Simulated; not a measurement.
Ta₁₆SbN₁₅ (cell with a defect)

```
Ta Sb N
1.0
    -7.22366   -2.50235    0.00000
    -1.44473    7.50705    0.00000
     4.33420   -2.50235   -5.86080
Ta Sb N
16 1 15
Direct
  0.48717 0.51506 0.02006
  0.62354 0.86831 0.99767
  0.11831 0.37354 0.99767
  0.24741 0.75331 0.99631
  0.37442 0.12442 0.99464
  0.76506 0.23717 0.02006
  0.90593 0.65593 0.02729
  0.00331 0.99741 0.99631
  0.21711 0.24501 0.47994
  0.37587 0.62064 0.50233
  0.87064 0.12587 0.50233
  0.00109 0.50700 0.50369
  0.12978 0.87978 0.50536
  0.49501 0.96711 0.47994
  0.62864 0.37864 0.47271
  0.75700 0.75109 0.50369
  0.58545 0.33545 0.75000
  0.71201 0.71053 0.75000
  0.20088 0.20865 0.75000
  0.32764 0.58629 0.75000
  0.45865 0.95088 0.75000
  0.83629 0.07764 0.75000
  0.96053 0.46201 0.75000
  0.08728 0.83728 0.75000
  0.17922 0.92922 0.26102
  0.28947 0.29027 0.24498
  0.79449 0.79529 0.25502
  0.90702 0.15702 0.25000
  0.04529 0.54449 0.25502
  0.40702 0.65702 0.25000
  0.54027 0.03947 0.24498
  0.66820 0.41820 0.23898
```

Theory: DFT PBEsol, scalar-relativistic, plane waves, PAW.

Core electrons are frozen (PAW), and the valence fields are smoothed inside the atomic spheres.

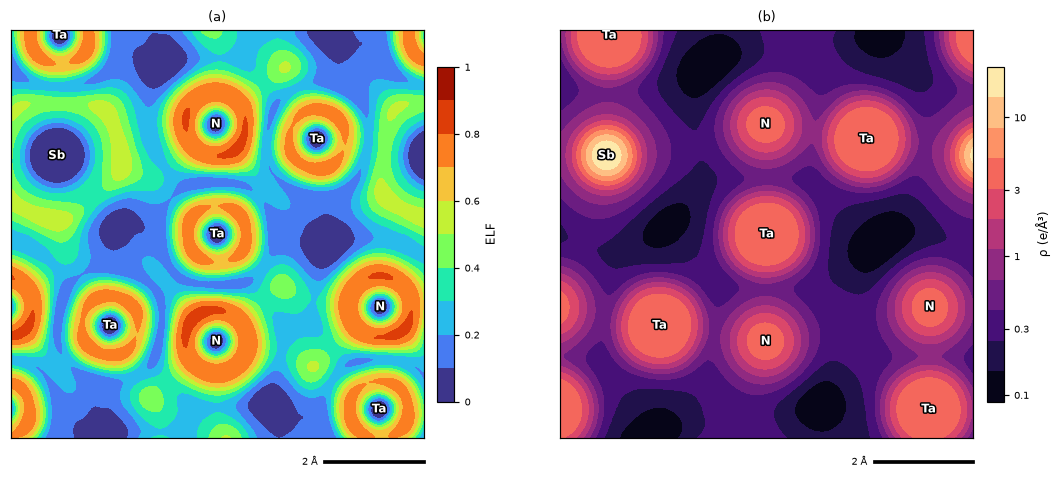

Figure 1. (a) electron localisation function; (b) valence electron density on the (11̄0) plane of the calculation cell.

Q: Read the bonding off the picture.

A: Atoms in the plane: Ta, Sb and N. Ta–Sb (2.44 Å): ρ is about 0.61 e/Å³ halfway; the ELF is about 0.35 at the midpoint. Ta–N (2.24 Å): ρ is about 0.52 e/Å³ halfway; the ELF peaks at about 0.80 in the valence shell of N, 0.6 Å from its nucleus, and is about 0.15 at the midpoint; no localised pair shows between them. Between the atoms the lowest density in this plane is 0.09 e/Å³. The features right at Ta lie inside the PAW spheres, where the map follows smoothed inner orbitals and isn't to be read closely.

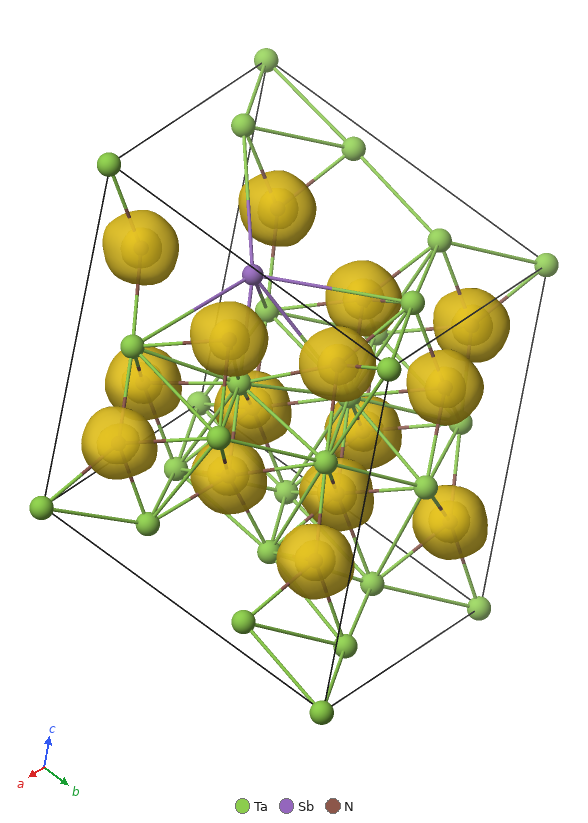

Figure 2. Isosurface of the electron localisation function at 0.7 (yellow), seen slightly off an axis. Core shells and regions of very low density are left out. Sticks mark near contacts.

Q: Describe the localisation domains.

A: The ELF exceeds this value in 15 regions wrapped around N (the valence shell of each), counted in one cell of 32 atoms. Any copies at cell faces, edges or corners count once. Along the contacts the grid gives the following. Ta–N (2.04 Å): the ELF peaks at about 0.80 in the valence shell of N, 0.6 Å from its nucleus, and drops to about 0.20 between the two atoms; no shared electron pair shows on this line.

Q: Metal or insulator at this level of theory?

A: It is metallic or semimetallic at this level of theory: no gap opens.

The PBEsol relaxation behind this (32 atoms in its input) needed 6.3 min of wall time on 4 threads of Intel Xeon Platinum 8375C (Ice Lake), with a peak memory of 2.4 GiB. Launch command: `dft run input.yaml --threads 4 --pin off --max-ram 10240MiB --backend cpu --events-out ev --progress --plain --runs-dir out`. The host was shared, and the program was a development build.
